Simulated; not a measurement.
# TaSb4Au: what a guessed cell relaxes into

Where does this trial cell of TaSb4Au go when cell and atoms are let free?

Program: an electronic-structure code. Level of theory: DFT PBE, scalar-relativistic, plane waves, PAW. These are calculated values, not measurements.

### Step 1. The starting structure

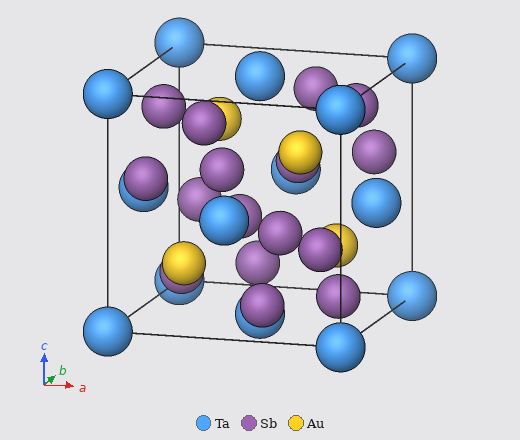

Start, viewed slightly off an axis; tantalum blue, antimony purple, gold amber. Atoms on the faces are drawn again on the opposite ones. The cell drawn here is the conventional one.

Coordinates:

```cif
data_structure
_symmetry_space_group_name_H-M 'P 1'
_symmetry_Int_Tables_number 1
_cell_length_a 5.9170
_cell_length_b 5.9170
_cell_length_c 5.9170
_cell_angle_alpha 60.000
_cell_angle_beta 60.000
_cell_angle_gamma 60.000
_cell_volume 146.48
loop_
_atom_site_label
_atom_site_type_symbol
_atom_site_fract_x
_atom_site_fract_y
_atom_site_fract_z
_atom_site_occupancy
Ta1 Ta 0.00000 0.00000 0.00000 1
Sb1 Sb 0.87483 0.37506 0.37506 1
Sb2 Sb 0.37506 0.37506 0.37506 1
Sb3 Sb 0.37506 0.87483 0.37506 1
Sb4 Sb 0.37506 0.37506 0.87483 1
Au1 Au 0.75000 0.75000 0.75000 1
```

Recipe of the guess: species swapped into a database cell of YbCu4Au (F-43m, No. 216), with Ta on the Yb sites and Sb on the Cu sites. Lengths come from tabulated atomic sizes and are only a guess.

### Step 2. A first look at the guess

File input.yaml:

```yaml
crystal:
  lattice:
    - [0.0, 4.18391898, 4.18391898]
    - [4.18391898, 0.0, 4.18391898]
    - [4.18391898, 4.18391898, 0.0]
  atoms:
    - { symbol: Ta, position: [0.0, 0.0, 0.0] }
    - { symbol: Sb, position: [0.87482896, 0.37505701, 0.37505701] }
    - { symbol: Sb, position: [0.37505701, 0.37505701, 0.37505701] }
    - { symbol: Sb, position: [0.37505701, 0.87482896, 0.37505701] }
    - { symbol: Sb, position: [0.37505701, 0.37505701, 0.87482896] }
    - { symbol: Au, position: [0.75, 0.75, 0.75] }
basis:
  ecutwfc: 420
kpoints:
  mp_grid: { grid: [4, 4, 4] }
hamiltonian:
  xc: pbe
scf:
  occupations: { method: gaussian, width: 0.1 }
  lower_state_search: "off"
output:
  forces: true
  stress: true
  eigenvalues: true
```

On the command line:

```sh
> dft run input.yaml --threads 1 --pin off --max-ram 2560MiB --backend cpu --events-out ev --progress --plain --runs-dir out
```

What it wrote:

```text
Warning: RAYON_NUM_THREADS=1 ignored (pool sized by the plan → 1); use --threads N
Engine: dft, aarch64-unknown-linux-gnu
Pseudopotentials: kind: paw
Pseudopotential: Ta, paw, valence charge 13, recommended cutoff 420 eV (normal), Ta.paw
Pseudopotential: Sb, paw, valence charge 15, recommended cutoff 420 eV (normal), Sb.paw
Pseudopotential: Au, paw, valence charge 19, recommended cutoff 420 eV (normal), Au.paw
Functional definition: PBE
  parameter kappa = 0.804
  parameter beta = 0.06672455060314922
  exchange = pbe_x(kappa = kappa, mu = beta*pi^2/3)
  correlation = pbe_c(beta = beta)
Crystal: 6 atoms, lattice volume = 146.480 Å³
Basis set: ecut = 420 eV, 2837 PW (Γ), exchange–correlation on 80×80×80 points (8 copies of the dense FFT grid, shifted against one another)
Bands: 56, of which v1, the nominal top of the filled ones, is band 46 counted from 1 (45 counted from 0)
Symmetry: 24 space group operations
Space group: F-43m (ITA 216), of the structure as read, at distance tolerance 5.3e-5 Å
k-points: 8 of 64 (time reversal used)
Non-local potential: Ta, projectors of the file, l = 0: 3, l = 1: 2, l = 2: 2, l = 3: 1
Non-local potential: Sb, projectors of the file, l = 0: 2, l = 1: 2, l = 2: 2, l = 3: 2
Non-local potential: Au, projectors of the file, l = 0: 3, l = 1: 2, l = 2: 2, l = 3: 1
PAW form: soft (Blöchl's): semilocal exchange-correlation on the pseudo side does not see the compensation charge
PAW one-centre angular grid: Ta, 590 points (default); XC on 64 Gauss nodes
PAW one-centre angular grid: Sb, 590 points (default); XC on 64 Gauss nodes
PAW one-centre angular grid: Au, 590 points (default); XC on 64 Gauss nodes
Initial density: superposition of atomic densities (neutral atoms: chi_scale 0, normalization atom), corrected by the library's trained network
Initial wavefunctions: pseudopotential atomic-orbital guess
Functional: x = pbe(κ = 0.804, μ = 0.2195149727645171), c = pbe(β = 0.06672455060314922)
SCF iter   1: F=—  HF=-49014.136619 eV  |F-HF|=—  |Δ(HF+E_count)|=         —  Δρ=6.54e-3  dr2=2.15e-1  ethr=1.77e-3  ⟨swp⟩=6.6  Hψ=1723  notcnv=0
preconditioner: auto → Kerker (q_TF=auto, 2.525 Å⁻¹)  [metal: Δε(μ)=0.025 eV  Ē_g=6.688 eV  σ=0.100 eV  W_gap=0.14  n_scr=50 (ndim 8)  ℏωp=18.4 eV  f_vac=0.000  D(μ)=5.69/eV (n_scr^D=58)]
SCF iter   2: F=—  HF=-49014.121916 eV  |F-HF|=—  |Δ(HF+E_count)|=   1.47e-2  Δρ=3.78e-3  dr2=7.14e-2  ethr=2.34e-4  ⟨swp⟩=1.0  Hψ=520  notcnv=0
SCF iter   3: F=—  HF=-49014.115047 eV  |F-HF|=—  |Δ(HF+E_count)|=   6.87e-3  Δρ=4.37e-4  dr2=2.86e-4  ethr=7.76e-5  ⟨swp⟩=1.6  Hψ=445  notcnv=0
SCF iter   4: F=—  HF=-49014.115112 eV  |F-HF|=—  |Δ(HF+E_count)|=   6.52e-5  Δρ=1.83e-4  dr2=5.48e-5  ethr=3.10e-7  ⟨swp⟩=2.0  Hψ=572  notcnv=0
SCF iter   5: F=—  HF=-49014.115112 eV  |F-HF|=—  |Δ(HF+E_count)|=   2.30e-7  Δρ=4.16e-5  dr2=4.32e-6  ethr=5.96e-8  ⟨swp⟩=2.2  Hψ=595  notcnv=0
SCF iter   6: F=—  HF=-49014.115111 eV  |F-HF|=—  |Δ(HF+E_count)|=   3.46e-7  Δρ=1.09e-5  dr2=5.03e-7  ethr=4.70e-9  ⟨swp⟩=2.1  Hψ=581  notcnv=0
SCF iter   7: F=-49014.115111 eV  HF=-49014.115111 eV  |F-HF|=1.50e-8  |Δ(HF+E_count)|=   3.51e-8  Δρ=2.96e-6  dr2=1.95e-8  ethr=1.09e-10  ⟨swp⟩=9.5  Hψ=1812  notcnv=0
SCF 1 converged in 7 iterations: F = -49014.115111 eV  dr2 = 1.95e-8
SCF converged after 7 iterations
Free energy (F): -49014.115111 eV
Harris-Foulkes:  -49014.115111 eV  (|F-HF|=1.50e-8)
Internal energy: -49014.087211 eV  (E = F + TS)
E sigma→0 (E₀):  -49014.101161 eV
Entropy (-TS):   -0.027900 eV (-4.650 meV/atom)
Fermi energy:    13.446512 eV
--- Per-component energies (eV) ---
  E_band       = -1005.699016
  E_kinetic    = 1798.138660
  E_local      = -8683.344052  (includes V_loc(G=0)·N_el)
  E_nonlocal   = 1535.808037
  E_hartree    = 3827.222188
  E_xc         = -999.741079
  E_vxc        = -863.437338  (∫ρ·V_xc dr)
  E_paw        = -36401.817864  (= ΣΔE_a)
  E_vpaw       = -2447.314777  (= ΣTr[D̂ρ^β])
  E_aug_tail   = 0.001555  (compensation charges beyond the density's cutoff)
  E_ewald      = -10090.354657
  E_smearing   = -0.027900  (= −TS)
  E_closure    = 0.000000  (closes the sum)
  Σ components = -49014.115111   (vs F -49014.115111, Δ=0.00e0)
--- Forces (eV/Å), atoms counted from 1 ---
  atom   1  Ta    -0.00000000     0.00000000     0.00000000
  atom   2  Sb    -0.09686813     0.09686813     0.09686813
  atom   3  Sb    -0.09686813    -0.09686813    -0.09686813
  atom   4  Sb     0.09686813    -0.09686813     0.09686813
  atom   5  Sb     0.09686813     0.09686813    -0.09686813
  atom   6  Au     0.00000000    -0.00000000     0.00000000
  max |Σ_I F_I| component: 2.78e-17 eV/Å
--- Stress (GPa, compression-positive) ---
        3.281509       0.000000       0.000000
        0.000000       3.281509       0.000000
        0.000000      -0.000000       3.281509
  P = ⅓ Tr σ = 3.2815 GPa (32.815 kbar)
--- Band table (eV; the first three rows and the last of 8) ---
  k-point 0: bands = ["-91.3881", "-55.8811", "-42.8332", "-42.8332", "-42.8332", "-22.2622", "-22.2622", "-22.2622", "-16.2143", "-16.1339", "-16.1339", "-16.1339", "-16.1295", "-16.1295", "-15.9717", "-15.9717", "-15.9717", "-15.9135", "-15.9135", "-15.9135", "-15.9098", "-15.9098", "-15.9098", "-15.9050", "-15.9050", "-15.8255", "-15.8255", "-15.8255", "-0.1133", "5.4330", "5.4330", "5.4330", "5.8908", "8.2171", "8.2171", "8.2171", "8.9137", "8.9137", "10.4127", "10.4426", "10.4426", "10.4426", "11.3223", "11.3223", "14.0282", "14.0282", "14.0282", "14.4285", "15.2026", "15.2026", "15.2262", "15.2262", "15.2262", "17.5972", "17.5972", "17.5972"]
  k-point 1: bands = ["-91.3881", "-55.8811", "-42.8332", "-42.8332", "-42.8332", "-22.2623", "-22.2622", "-22.2622", "-16.1901", "-16.1293", "-16.1293", "-16.1204", "-16.0917", "-16.0917", "-15.9724", "-15.9635", "-15.9635", "-15.9469", "-15.9260", "-15.9260", "-15.9137", "-15.9137", "-15.9136", "-15.9075", "-15.9075", "-15.8591", "-15.8591", "-15.8255", "0.2008", "3.5283", "5.1956", "5.1956", "6.9687", "8.5748", "8.5748", "8.9775", "9.3994", "9.3994", "10.1927", "10.3115", "10.3115", "11.3101", "11.3101", "11.7379", "12.7831", "13.4726", "13.4726", "14.5825", "14.6657", "14.6657", "15.8588", "15.8988", "15.8988", "16.9442", "16.9442", "17.7304"]
  k-point 2: bands = ["-91.3881", "-55.8811", "-42.8332", "-42.8332", "-42.8332", "-22.2624", "-22.2622", "-22.2622", "-16.1713", "-16.1269", "-16.1269", "-16.0720", "-16.0157", "-16.0032", "-16.0032", "-15.9923", "-15.9923", "-15.9708", "-15.9385", "-15.9385", "-15.9339", "-15.9339", "-15.9137", "-15.9084", "-15.9084", "-15.8893", "-15.8893", "-15.8255", "0.7258", "2.3553", "5.0079", "5.0079", "6.8866", "8.8661", "8.8661", "9.8208", "9.8208", "9.8433", "10.3077", "10.3077", "11.1446", "11.7625", "11.7625", "11.9205", "12.5433", "12.7229", "12.7229", "13.9969", "14.0604", "14.0604", "15.1182", "15.1182", "16.0962", "17.7025", "17.8784", "18.0435"]
  k-point 7: bands = ["-91.3881", "-55.8811", "-42.8332", "-42.8332", "-42.8332", "-22.2623", "-22.2623", "-22.2623", "-16.1049", "-16.1049", "-16.1048", "-16.1041", "-16.0216", "-16.0207", "-16.0031", "-16.0025", "-15.9568", "-15.9565", "-15.9516", "-15.9513", "-15.9241", "-15.9237", "-15.9154", "-15.9150", "-15.9107", "-15.9106", "-15.8872", "-15.8870", "1.5181", "1.5440", "4.4793", "4.5003", "8.7616", "8.7636", "9.0140", "9.0619", "9.8922", "10.0222", "10.1070", "10.1891", "10.4252", "11.9202", "12.0408", "12.0499", "12.8931", "13.1122", "13.6798", "14.1145", "14.1602", "14.8330", "15.5681", "15.8045", "15.9759", "16.0225", "17.1301", "17.3724"]
```

It took 4.8 s on 1 thread of Arm Neoverse V2, shared host; peak memory 0.38 GiB.

The probe gives pressure 3.3 GPa, largest force 0.17 eV/Å, gap on this mesh none (metal). The relaxation goes to the converged mesh at once.

(Part 1 of 2 ends here.)
